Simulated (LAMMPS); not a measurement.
System: Si, space group Fd-3m (No. 227).

Structure:
```
Si
1.0
     0.00000    2.72185    2.72185
     2.72185    0.00000    2.72185
     2.72185    2.72185    0.00000
Si
2
Direct
  0.50000 0.50000 0.50000
  0.75000 0.75000 0.75000
```

Method: interatomic potential or force field; energies at scaled volumes of the given cell, shape and fractions fixed unless a setting frees them, counted from the fit's minimum, third-order Birch-Murnaghan fit (LAMMPS 22 Jul 2025 update 4).

```csv
setting,value
method,Tersoff
potentials,SiCGe.tersoff
```

Describe the result: the energy and pressure against volume. The volume takes the values 18.95, 19.36, 19.76, 20.16, 20.57, 20.97, 21.37 Å³/atom.

A third-order Birch–Murnaghan fit gives V0 = 20.04 Å³/atom, B0 = 97.7 GPa and B′ = 4.3. The energy is 19.58 meV/atom at volume 18.95 Å³/atom and 24.35 meV/atom at 21.37 Å³/atom; the lowest computed point is at volume 20.16 Å³/atom (0.25 meV/atom). The pressure falls from 6.10 GPa at volume 18.95 Å³/atom to −5.50 GPa at 21.37 Å³/atom, and changes sign near 20.04 Å³/atom.

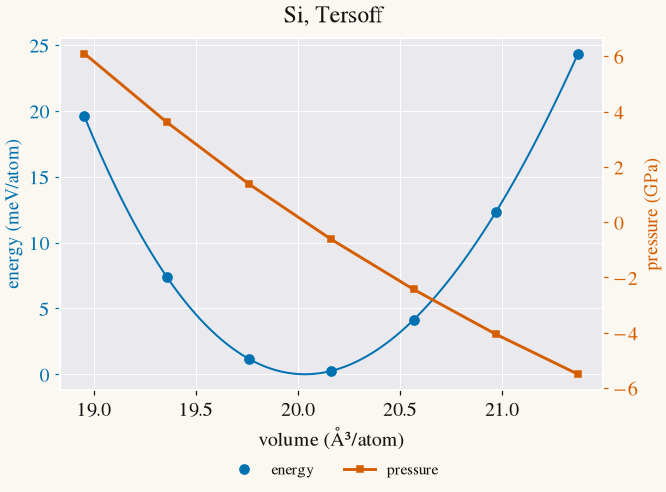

Run time: a run of the LAMMPS calculation behind this took 0.08 s on one thread of Arm Neoverse V2. Launch command: `lmp -in in.lammps -log none -nocite`. The host was shared, so the time is rough.
